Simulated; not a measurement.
**ScAs2: a trial structure relaxed**

The task: take a trial cell of ScAs2 to zero force and stress.

Computed with an electronic-structure code (DFT PBE, scalar-relativistic, plane waves, PAW, unless a step's input says otherwise).

## 1. The system as given

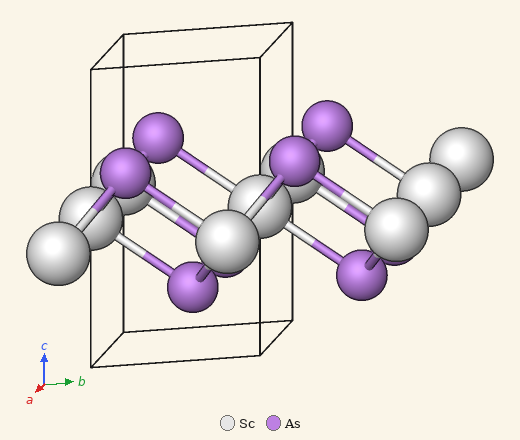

Start, viewed slightly off an axis; scandium white, arsenic purple. 2×2×1 cells are drawn. Atoms on the faces are drawn again on the opposite ones.

Coordinates:

```
CELL_PARAMETERS angstrom
3.66636 0.00000 0.00000
-1.83318 3.17516 0.00000
0.00000 0.00000 6.21526
ATOMIC_POSITIONS crystal
Sc 0.00000 0.00000 0.50000
As 0.66667 0.33333 0.71756
As 0.33333 0.66667 0.28244
```

A structure generator made this guess: species swapped into a database cell of Sc2C (P-3m1, No. 164), with As on the Sc sites and Sc on the C sites. The dimensions are guesses.

## 2. Probe: one point on a coarse mesh

The input, input.yaml:

```yaml
crystal:
  lattice:
    - [3.66635983, 0.0, 0.0]
    - [-1.83317991, 3.17516075, 0.0]
    - [0.0, 0.0, 6.21526003]
  atoms:
    - { symbol: Sc, position: [0.0, 0.0, 0.5] }
    - { symbol: As, position: [0.66666667, 0.33333333, 0.71756369] }
    - { symbol: As, position: [0.33333333, 0.66666667, 0.28243631] }
basis:
  ecutwfc: 420
kpoints:
  mp_grid: { grid: [6, 6, 4] }
hamiltonian:
  xc: pbe
scf:
  occupations: { method: gaussian, width: 0.1 }
  lower_state_search: "off"
output:
  forces: true
  stress: true
  eigenvalues: true
```

Launch:

```
$ dft run input.yaml --threads 1 --pin off --max-ram 2560MiB --backend cpu --events-out ev --progress --plain --runs-dir out
```

The program printed, cut to the lines that bear on the results:

```text
[...]
SCF converged after 7 iterations
Free energy (F): -11847.630265 eV
[...]
E sigma→0 (E₀):  -11847.619882 eV
Entropy (-TS):   -0.020767 eV (-6.922 meV/atom)
Fermi energy:    7.858814 eV
[...]
--- Forces (eV/Å), atoms counted from 1 ---
  atom   1  Sc     0.00000000     0.00000000     0.00000000
  atom   2  As    -0.00000000     0.00000000     1.73377000
  atom   3  As     0.00000000    -0.00000000    -1.73377000
[...]
--- Stress (GPa, compression-positive) ---
       12.916748       0.000000      -0.000000
        0.000000      12.916748       0.000000
       -0.000000       0.000000       8.861670
  P = ⅓ Tr σ = 11.5651 GPa (115.651 kbar)
--- Band table (eV; the first three rows and the last of 24) ---
  k-point 0: bands = ["-40.0405", "-27.0546", "-27.0542", "-27.0490", "-27.0490", "-27.0490", "-27.0490", "-27.0000", "-27.0000", "-26.9991", "-26.9991", "-18.8423", "-18.7537", "-18.7537", "-3.6528", "-1.6270", "4.2081", "6.7151", "6.7151", "9.7021", "10.0852", "10.0852", "10.5608", [...]
[...]
```

Run time: 2.5 s. Hardware: 1 thread of Arm Neoverse V2, shared host; peak memory 0.34 GiB.

From the probe: pressure 11.6 GPa, largest force 1.73 eV/Å, gap on this mesh none (metal). A guess like this is first relaxed loosely on the coarse mesh.

## 3. Rough relaxation on the coarse mesh

Changes to input.yaml since step 2:

```diff
@@ -22 +22,6 @@
   eigenvalues: true
+relax:
+  adjacent_minimum: "off"
+  f_tol: 0.04
+  max_steps: 70
+  cell: { stress_tol: 0.4 }
```

Launch:

```
$ dft run input.yaml --threads 1 --pin off --max-ram 2560MiB --backend cpu --events-out ev --progress --plain --runs-dir out
```

The program printed:

```text
Warning: RAYON_NUM_THREADS=1 ignored (pool sized by the plan → 1); use --threads N
Engine: dft, aarch64-unknown-linux-gnu
Pseudopotentials: kind: paw
Pseudopotential: Sc, paw, valence charge 11, recommended cutoff 420 eV (normal), Sc.paw
Pseudopotential: As, paw, valence charge 15, recommended cutoff 420 eV (normal), As.paw
Functional definition: PBE
  parameter kappa = 0.804
  parameter beta = 0.06672455060314922
  exchange = pbe_x(kappa = kappa, mu = beta*pi^2/3)
  correlation = pbe_c(beta = beta)
Crystal: 3 atoms, lattice volume = 72.354 Å³
Basis set: ecut = 420 eV, 1401 PW (Γ), exchange–correlation on 50×50×90 points (8 copies of the dense FFT grid, shifted against one another)
Bands: 25, of which v1, the nominal top of the filled ones, is band 21 counted from 1 (20 counted from 0)
Symmetry: 12 space group operations
Space group: P-3m1 (ITA 164), of the structure as read, at distance tolerance 4.2e-5 Å
k-points: 24 of 144
Non-local potential: Sc, projectors of the file, l = 0: 3, l = 1: 2, l = 2: 3, l = 3: 1
Non-local potential: As, projectors of the file, l = 0: 2, l = 1: 2, l = 2: 3, l = 3: 1
PAW form: soft (Blöchl's): semilocal exchange-correlation on the pseudo side does not see the compensation charge
PAW one-centre angular grid: Sc, 590 points (default); XC on 64 Gauss nodes
PAW one-centre angular grid: As, 590 points (default); XC on 64 Gauss nodes
Initial density: superposition of atomic densities (neutral atoms: chi_scale 0, normalization atom), corrected by the library's trained network
Initial wavefunctions: pseudopotential atomic-orbital guess
Functional: x = pbe(κ = 0.804, μ = 0.2195149727645171), c = pbe(β = 0.06672455060314922)
SCF iter   1: F=—  HF=-11847.632037 eV  |F-HF|=—  |Δ(HF+E_count)|=         —  Δρ=3.14e-3  dr2=1.29e-2  ethr=1.77e-3  ⟨swp⟩=5.3  Hψ=2380  notcnv=0
preconditioner: auto → LDOS  [metal: Δε(μ)=0.055 eV  Ē_g=6.859 eV  σ=0.100 eV  W_gap=0.29  n_scr=22 (ndim 8)  ℏωp=15.7 eV  f_vac=0.083  D(μ)=4.04/eV (n_scr^D=36)  β→1.0]
SCF iter   2: F=—  HF=-11847.630173 eV  |F-HF|=—  |Δ(HF+E_count)|=   1.86e-3  Δρ=1.63e-3  dr2=1.75e-3  ethr=3.15e-5  ⟨swp⟩=2.0  Hψ=953  notcnv=0
SCF iter   3: F=—  HF=-11847.630284 eV  |F-HF|=—  |Δ(HF+E_count)|=   1.11e-4  Δρ=4.82e-4  dr2=4.79e-4  ethr=4.26e-6  ⟨swp⟩=2.0  Hψ=1062  notcnv=0
SCF iter   4: F=—  HF=-11847.630252 eV  |F-HF|=—  |Δ(HF+E_count)|=   3.24e-5  Δρ=2.44e-4  dr2=8.65e-5  ethr=1.17e-6  ⟨swp⟩=3.0  Hψ=1086  notcnv=0
SCF iter   5: F=—  HF=-11847.630266 eV  |F-HF|=—  |Δ(HF+E_count)|=   1.38e-5  Δρ=5.46e-5  dr2=5.03e-6  ethr=2.11e-7  ⟨swp⟩=2.9  Hψ=1050  notcnv=0
SCF iter   6: F=—  HF=-11847.630265 eV  |F-HF|=—  |Δ(HF+E_count)|=   3.67e-7  Δρ=1.85e-5  dr2=4.43e-7  ethr=1.23e-8  ⟨swp⟩=2.0  Hψ=1061  notcnv=0
SCF iter   7: F=-11847.630265 eV  HF=-11847.630265 eV  |F-HF|=4.69e-10  |Δ(HF+E_count)|=   4.56e-9  Δρ=6.95e-6  dr2=4.50e-8  ethr=2.44e-10  ⟨swp⟩=6.2  Hψ=2561  notcnv=0
SCF 1 converged in 7 iterations: F = -11847.630265 eV  dr2 = 4.50e-8
relax step   1: F+E_penalty+E_count = -11847.63026538 eV  Δ(F+E_penalty+E_count) = +0.000e0 eV  max|allowed force component| = 1.734e0 eV/Å  Δτ_max = 0.0000 Å  P = +11.565 GPa  Ω = 72.354 Å³  (7 SCF iters, dr2 threshold 1.00e-7 eV, accepted)
Crystal: 3 atoms, lattice volume = 77.201 Å³
Basis set: ecut = 420 eV, 1485 PW (Γ), exchange–correlation on 50×50×90 points (8 copies of the dense FFT grid, shifted against one another)
Initial density: handed on by an earlier stage of this run
Initial wavefunctions: those handed on with the density
iter 1 solved again at ethr=1.55e-3 eV; its pass at ethr=3.10e-3 eV (dr2=6.34e-1 eV) is discarded
SCF iter   1: F=—  HF=-11848.324280 eV  |F-HF|=—  |Δ(HF+E_count)|=         —  Δρ=1.65e-2  dr2=6.32e-1  ethr=1.55e-3  ⟨swp⟩=1.0  Hψ=3828  notcnv=0
preconditioner: auto → LDOS  [metal: Δε(μ)=0.025 eV  Ē_g=6.600 eV  σ=0.100 eV  W_gap=0.14  n_scr=22 (ndim 8)  ℏωp=15.2 eV  f_vac=0.025  D(μ)=4.53/eV (n_scr^D=36)  β→1.0]
SCF iter   2: F=—  HF=-11848.206918 eV  |F-HF|=—  |Δ(HF+E_count)|=   1.17e-1  Δρ=6.10e-3  dr2=6.49e-2  ethr=1.54e-3  ⟨swp⟩=2.3  Hψ=812  notcnv=0
SCF iter   3: F=—  HF=-11848.204583 eV  |F-HF|=—  |Δ(HF+E_count)|=   2.33e-3  Δρ=2.59e-3  dr2=7.86e-3  ethr=1.58e-4  ⟨swp⟩=2.3  Hψ=892  notcnv=0  defer=1
SCF iter   4: F=—  HF=-11848.203044 eV  |F-HF|=—  |Δ(HF+E_count)|=   1.54e-3  Δρ=5.31e-4  dr2=2.69e-4  ethr=1.92e-5  ⟨swp⟩=2.0  Hψ=1174  notcnv=0  defer=1
SCF iter   5: F=—  HF=-11848.202725 eV  |F-HF|=—  |Δ(HF+E_count)|=   3.19e-4  Δρ=2.06e-4  dr2=3.04e-5  ethr=6.55e-7  ⟨swp⟩=2.0  Hψ=1068  notcnv=0  defer=1
SCF iter   6: F=—  HF=-11848.202759 eV  |F-HF|=—  |Δ(HF+E_count)|=   3.35e-5  Δρ=6.98e-5  dr2=5.46e-6  ethr=7.41e-8  ⟨swp⟩=2.3  Hψ=1077  notcnv=0  defer=1
SCF iter   7: F=—  HF=-11848.202759 eV  |F-HF|=—  |Δ(HF+E_count)|=   1.86e-7  Δρ=2.34e-5  dr2=5.06e-7  ethr=1.33e-8  ⟨swp⟩=2.0  Hψ=777  notcnv=0  defer=1
SCF iter   8: F=-11848.202759 eV  HF=-11848.202759 eV  |F-HF|=3.87e-8  |Δ(HF+E_count)|=   4.79e-8  Δρ=5.15e-6  dr2=6.28e-8  ethr=7.32e-10  ⟨swp⟩=5.3  Hψ=2679  notcnv=0
SCF 2 converged in 8 iterations: F = -11848.202759 eV  dr2 = 6.28e-8
relax step   2: F+E_penalty+E_count = -11848.20275887 eV  Δ(F+E_penalty+E_count) = -5.725e-1 eV  max|allowed force component| = 3.277e-1 eV/Å  Δτ_max = 0.1939 Å  P = -0.301 GPa  Ω = 77.201 Å³  energy of the carried Pulay correction = -7.026e-4 eV  (8 SCF iters, dr2 threshold 3.00e-7 eV, accepted)
Crystal: 3 atoms, lattice volume = 72.444 Å³
Basis set: ecut = 420 eV, 1435 PW (Γ), exchange–correlation on 50×50×90 points (8 copies of the dense FFT grid, shifted against one another)
iter 1 solved again at ethr=1.01e-4 eV; its pass at ethr=3.10e-3 eV (dr2=4.15e-2 eV) is discarded
SCF iter   1: F=—  HF=-11848.391679 eV  |F-HF|=—  |Δ(HF+E_count)|=         —  Δρ=6.90e-3  dr2=4.11e-2  ethr=1.01e-4  ⟨swp⟩=1.3  Hψ=3763  notcnv=0
preconditioner: auto → Kerker (q_TF=auto, 2.481 Å⁻¹)  [metal: Δε(μ)=0.059 eV  Ē_g=6.335 eV  σ=0.100 eV  W_gap=0.32  n_scr=22 (ndim 8)  ℏωp=15.7 eV  f_vac=0.004  D(μ)=4.09/eV (n_scr^D=34)]
SCF iter   2: F=—  HF=-11848.384384 eV  |F-HF|=—  |Δ(HF+E_count)|=   7.30e-3  Δρ=3.81e-3  dr2=1.33e-2  ethr=1.00e-4  ⟨swp⟩=1.6  Hψ=624  notcnv=0
SCF iter   3: F=—  HF=-11848.381660 eV  |F-HF|=—  |Δ(HF+E_count)|=   2.72e-3  Δρ=5.33e-4  dr2=1.73e-4  ethr=3.26e-5  ⟨swp⟩=2.0  Hψ=1117  notcnv=0
SCF iter   4: F=—  HF=-11848.381663 eV  |F-HF|=—  |Δ(HF+E_count)|=   3.03e-6  Δρ=2.57e-4  dr2=6.61e-5  ethr=4.22e-7  ⟨swp⟩=2.0  Hψ=1066  notcnv=0
SCF iter   5: F=—  HF=-11848.381660 eV  |F-HF|=—  |Δ(HF+E_count)|=   2.97e-6  Δρ=1.12e-4  dr2=2.26e-5  ethr=1.61e-7  ⟨swp⟩=2.1  Hψ=1001  notcnv=0
SCF iter   6: F=—  HF=-11848.381662 eV  |F-HF|=—  |Δ(HF+E_count)|=   1.28e-6  Δρ=3.72e-5  dr2=3.77e-6  ethr=5.52e-8  ⟨swp⟩=2.0  Hψ=717  notcnv=0
SCF iter   7: F=-11848.381662 eV  HF=-11848.381662 eV  |F-HF|=4.91e-11  |Δ(HF+E_count)|=   4.50e-7  Δρ=1.24e-5  dr2=1.97e-7  ethr=7.32e-10  ⟨swp⟩=4.5  Hψ=2967  notcnv=0
SCF 3 converged in 7 iterations: F = -11848.381662 eV  dr2 = 1.97e-7
relax step   3: F+E_penalty+E_count = -11848.38166221 eV  Δ(F+E_penalty+E_count) = -1.789e-1 eV  max|allowed force component| = 4.667e-1 eV/Å  Δτ_max = 0.1490 Å  P = -1.256 GPa  Ω = 72.444 Å³  energy of the carried Pulay correction = -1.360e-5 eV  (7 SCF iters, dr2 threshold 3.00e-7 eV, accepted)
[... from here on, the SCF cycles and remarks between the steps are left out ...]
relax step   4: F+E_penalty+E_count = -11848.61520916 eV  Δ(F+E_penalty+E_count) = -2.335e-1 eV  max|allowed force component| = 6.112e-1 eV/Å  Δτ_max = 0.1542 Å  P = -0.569 GPa  Ω = 67.494 Å³  energy of the carried Pulay correction = +7.532e-4 eV  (8 SCF iters, dr2 threshold 3.00e-7 eV, accepted)
relax step   5: F+E_penalty+E_count = -11848.73352841 eV  Δ(F+E_penalty+E_count) = -1.183e-1 eV  max|allowed force component| = 9.889e-2 eV/Å  Δτ_max = 0.1947 Å  P = +1.795 GPa  Ω = 63.014 Å³  energy of the carried Pulay correction = +1.496e-3 eV  (8 SCF iters, dr2 threshold 3.00e-7 eV, accepted)
relax step   6: F+E_penalty+E_count = -11848.75325197 eV  Δ(F+E_penalty+E_count) = -1.972e-2 eV  max|allowed force component| = 3.025e-2 eV/Å  Δτ_max = 0.0153 Å  P = -2.779 GPa  Ω = 66.347 Å³  energy of the carried Pulay correction = +9.387e-4 eV  (8 SCF iters, dr2 threshold 3.00e-7 eV, accepted)
relax step   7: F+E_penalty+E_count = -11848.78103216 eV  Δ(F+E_penalty+E_count) = -2.778e-2 eV  max|allowed force component| = 1.419e-2 eV/Å  Δτ_max = 0.0077 Å  P = -1.556 GPa  Ω = 64.730 Å³  energy of the carried Pulay correction = +1.205e-3 eV  (7 SCF iters, dr2 threshold 3.00e-7 eV, accepted)
relax step   8: F+E_penalty+E_count = -11848.82139722 eV  Δ(F+E_penalty+E_count) = -4.037e-2 eV  max|allowed force component| = 1.477e-1 eV/Å  Δτ_max = 0.0710 Å  P = +0.986 GPa  Ω = 60.666 Å³  energy of the carried Pulay correction = +1.905e-3 eV  (8 SCF iters, dr2 threshold 3.00e-7 eV, accepted)
relax step   9: F+E_penalty+E_count = -11848.82296377 eV  Δ(F+E_penalty+E_count) = -1.567e-3 eV  max|allowed force component| = 1.585e-1 eV/Å  Δτ_max = 0.0466 Å  P = -0.027 GPa  Ω = 61.947 Å³  energy of the carried Pulay correction = +1.680e-3 eV  (7 SCF iters, dr2 threshold 3.00e-7 eV, accepted)
relax step  10: F+E_penalty+E_count = -11848.82704014 eV  Δ(F+E_penalty+E_count) = -4.076e-3 eV  max|allowed force component| = 1.366e-2 eV/Å  Δτ_max = 0.0249 Å  P = +0.041 GPa  Ω = 61.645 Å³  energy of the carried Pulay correction = +1.732e-3 eV  (6 SCF iters, dr2 threshold 3.00e-7 eV, accepted)
Basis set: ecut = 420 eV, 1189 PW (Γ), exchange–correlation on 48×48×80 points (8 copies of the dense FFT grid, shifted against one another)
Initial wavefunctions: pseudopotential atomic-orbital guess (no wavefunctions were taken with the density)
iter 1 solved again at ethr=1.02e-8 eV; its pass at ethr=3.10e-3 eV (dr2=4.18e-6 eV) is discarded
SCF iter   1: F=—  HF=-11848.825857 eV  |F-HF|=—  |Δ(HF+E_count)|=         —  Δρ=1.41e-4  dr2=2.01e-6  ethr=1.02e-8  ⟨swp⟩=3.0  Hψ=3766  notcnv=0
preconditioner: auto → Kerker (q_TF=auto, 2.549 Å⁻¹)  [metal: Δε(μ)=0.025 eV  Ē_g=6.810 eV  σ=0.100 eV  W_gap=0.14  n_scr=22 (ndim 8)  ℏωp=17.1 eV  f_vac=0.000  D(μ)=3.48/eV (n_scr^D=34)]
SCF iter   2: F=—  HF=-11848.825815 eV  |F-HF|=—  |Δ(HF+E_count)|=   4.11e-5  Δρ=8.18e-5  dr2=1.03e-6  ethr=4.90e-9  ⟨swp⟩=2.0  Hψ=968  notcnv=0
SCF iter   3: F=—  HF=-11848.825816 eV  |F-HF|=—  |Δ(HF+E_count)|=   5.85e-7  Δρ=3.17e-5  dr2=2.05e-7  ethr=2.51e-9  ⟨swp⟩=1.8  Hψ=977  notcnv=0
SCF iter   4: F=—  HF=-11848.825816 eV  |F-HF|=—  |Δ(HF+E_count)|=   1.79e-8  Δρ=5.10e-6  dr2=3.28e-8  ethr=4.99e-10  ⟨swp⟩=3.0  Hψ=1095  notcnv=0
SCF iter   5: F=—  HF=-11848.825816 eV  |F-HF|=—  |Δ(HF+E_count)|=   2.76e-9  Δρ=2.43e-6  dr2=6.06e-9  ethr=8.00e-11  ⟨swp⟩=1.9  Hψ=635  notcnv=0
SCF iter   6: F=-11848.825816 eV  HF=-11848.825816 eV  |F-HF|=2.36e-11  |Δ(HF+E_count)|=  8.02e-10  Δρ=5.46e-7  dr2=3.18e-10  ethr=4.68e-12  ⟨swp⟩=4.0  Hψ=1799  notcnv=0
SCF 11 converged in 6 iterations: F = -11848.825816 eV  dr2 = 3.18e-10
relax step  11: F+E_penalty+E_count = -11848.82581601 eV  Δ(F+E_penalty+E_count) = +1.224e-3 eV  max|allowed force component| = 1.347e-2 eV/Å  Δτ_max = 0.0000 Å  P = +0.029 GPa  Ω = 61.645 Å³  stress off target by 8.13e-2 GPa  SCF on the basis re-selected at this cell (its energy is not comparable with the rows above)  (6 SCF iters)
basis re-selected at this cell: Δ(F+E_penalty+E_count) = +1.224e-3 eV, ΔP = -0.012 GPa vs the last step (what re-selecting the basis moved, of the pressure what is left beyond the Pulay correction that the steps carried, after the strain that the cell walked since its last selection, with what the two solves' SCF thresholds leave and, on support functions, any second-order correction that the steps lacked; it is no measure of the basis error at this ecutwfc). The dense FFT grid was sized anew with the basis: this SCF ran on 24×24×40 points, the steps before it on 25×25×45, so part of this shift can come from that change (see relax.cell in the input reference). This SCF's stress stands 8.13e-2 GPa from its target on what of the cell is left free (relax.cell.stress_tol is 4.00e-1 GPa) and its largest allowed force component is 1.35e-2 eV/Å (relax.f_tol is 4.00e-2 eV/Å): within both
SCF converged after 6 iterations
Free energy (F): -11848.825816 eV
Harris-Foulkes:  -11848.825816 eV  (|F-HF|=2.36e-11)
Internal energy: -11848.808413 eV  (E = F + TS)
E sigma→0 (E₀):  -11848.817114 eV
Entropy (-TS):   -0.017403 eV (-5.801 meV/atom)
Fermi energy:    11.041059 eV
--- Per-component energies (eV) ---
  E_band       = -587.129935
  E_kinetic    = 467.544458
  E_local      = -4036.010275  (includes V_loc(G=0)·N_el)
  E_nonlocal   = -1258.504911
  E_hartree    = 2089.982197
  E_xc         = -263.399076
  E_vxc        = -288.566434  (∫ρ·V_xc dr)
  E_paw        = -4625.545421  (= ΣΔE_a)
  E_vpaw       = 348.443174  (= ΣTr[D̂ρ^β])
  E_aug_tail   = 0.000022  (compensation charges beyond the density's cutoff)
  E_ewald      = -4222.875408
  E_smearing   = -0.017403  (= −TS)
  E_closure    = 0.000000  (closes the sum)
  Σ components = -11848.825816   (vs F -11848.825816, Δ=0.00e0)
--- Forces (eV/Å), atoms counted from 1 ---
  atom   1  Sc     0.00000000    -0.00000000     0.00000000
  atom   2  As    -0.00000000    -0.00000000     0.01346676
  atom   3  As     0.00000000     0.00000000    -0.01346676
  max |Σ_I F_I| component: 8.10e-18 eV/Å
--- Stress (GPa, compression-positive) ---
        0.081298      -0.000000       0.000000
       -0.000000       0.081298       0.000000
        0.000000       0.000000      -0.075365
  P = ⅓ Tr σ = 0.0291 GPa (0.291 kbar)
--- Band table (eV; the first three rows and the last of 24) ---
  k-point 0: bands = ["-38.3353", "-24.4905", "-24.4905", "-24.4655", "-24.4655", "-24.4646", "-24.4436", "-24.4436", "-24.4403", "-24.4291", "-24.4291", "-17.0247", "-16.8906", "-16.8906", "-2.3357", "1.7030", "6.1238", "10.7960", "10.7960", "12.2303", "13.1935", "13.1935", "13.7275", "13.7275", "13.8057"]
  k-point 1: bands = ["-38.3353", "-24.4907", "-24.4907", "-24.4655", "-24.4655", "-24.4646", "-24.4436", "-24.4436", "-24.4402", "-24.4290", "-24.4290", "-17.0252", "-16.8906", "-16.8906", "-2.2218", "1.2539", "7.0712", "11.0060", "11.0060", "11.3386", "12.6500", "12.6500", "13.1457", "13.1457", "13.5385"]
  k-point 2: bands = ["-38.3353", "-24.4908", "-24.4908", "-24.4655", "-24.4655", "-24.4647", "-24.4436", "-24.4436", "-24.4401", "-24.4288", "-24.4288", "-17.0258", "-16.8906", "-16.8906", "-2.0902", "0.8544", "8.6830", "9.6619", "11.4863", "11.4863", "11.8174", "11.8174", "13.0971", "13.0971", "13.4339"]
  k-point 23: bands = ["-38.3173", "-24.4908", "-24.4672", "-24.4672", "-24.4601", "-24.4538", "-24.4538", "-24.4458", "-24.4412", "-24.4412", "-24.4288", "-17.0015", "-17.0015", "-16.9868", "0.9906", "0.9906", "6.8745", "7.0678", "7.0678", "9.2926", "11.0496", "11.0496", "13.2897", "13.2897", "14.2785"]
--- Relaxed structure (10 steps of the walk, 10 accepted, 1 SCFs on fresh bases) ---
  F+E_penalty+E_count = -11848.82581601 eV   max|allowed force component| = 1.347e-2 eV/Å   (the final SCF, on the basis selected at the relaxed cell)
  cell:  # Å, volume = 61.6450 Å³
    - [3.517214824600599, -2.7693204273137832e-9, 7.794543140683218e-18]
    - [-1.758607409901998, 3.045997390056008, -1.5589086281366434e-17]
    - [1.3213409111858944e-17, -2.288629596454816e-17, 5.753997694533452]
  atoms:
    - { symbol: Sc, position: [7.421134812980177e-33, 7.703719777548943e-34, 0.5000000000000001] }
    - { symbol: As, position: [0.6666666666666666, 0.3333333333333333, 0.84049199239927] }
    - { symbol: As, position: [0.3333333333333334, 0.6666666666666667, 0.15950800760073008] }
```

It took 31 s on 1 thread of Arm Neoverse V2, shared host; peak memory 0.36 GiB.

The steps of the relaxation:

| step | energy from step 1 (eV/cell) | largest force component (eV/Å) | pressure (GPa) | volume (Å³) |
| --- | --- | --- | --- | --- |
| 1 | 0.0000 | 1.7338 | 11.57 | 72.35 |
| 2 | -0.5725 | 0.3277 | -0.30 | 77.20 |
| 3 | -0.7514 | 0.4667 | -1.26 | 72.44 |
| 4 | -0.9849 | 0.6112 | -0.57 | 67.49 |
| 5 | -1.1033 | 0.0989 | 1.80 | 63.01 |
| 6 | -1.1230 | 0.0302 | -2.78 | 66.35 |
| 7 | -1.1508 | 0.0142 | -1.56 | 64.73 |
| 8 | -1.1911 | 0.1477 | 0.99 | 60.67 |
| 9 | -1.1927 | 0.1585 | -0.03 | 61.95 |
| 10 | -1.1968 | 0.0137 | 0.04 | 61.65 |
| 11 | -1.1956 | 0.0135 | 0.03 | 61.65 |

Step 1 is the start. Step 11 repeats the geometry before it on a plane-wave basis chosen anew for that cell, so its energy need not be comparable with the rows above.

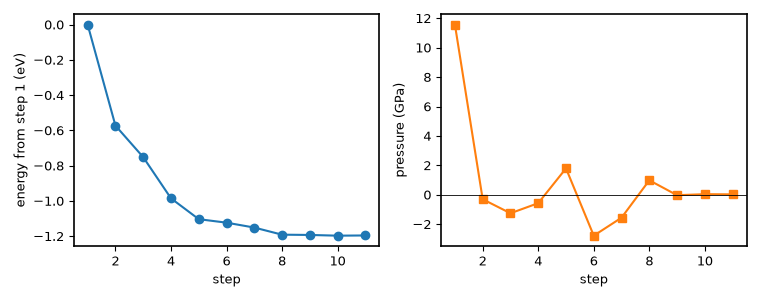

Energy and pressure along the relaxation.

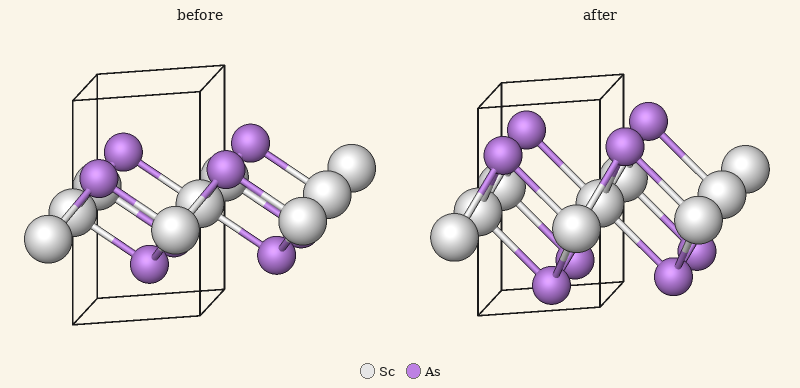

Before and after, at one scale.

|  | before | after | change |
| --- | --- | --- | --- |
| a (Å) | 3.666 | 3.517 | -4.1 % |
| b (Å) | 3.666 | 3.517 | -4.1 % |
| c (Å) | 6.215 | 5.754 | -7.4 % |
| volume (Å³/atom) | 24.12 | 20.55 | -14.8 % |
| shortest distance (Å) | 2.512 | 2.737 | +9.0 % |
| space group (0.01 Å) | P-3m1 | P-3m1 | same |

Forces and stress were held to the start's 12 operations: a distortion of lower symmetry was not tested.

(Continued in part 2 of 3.)
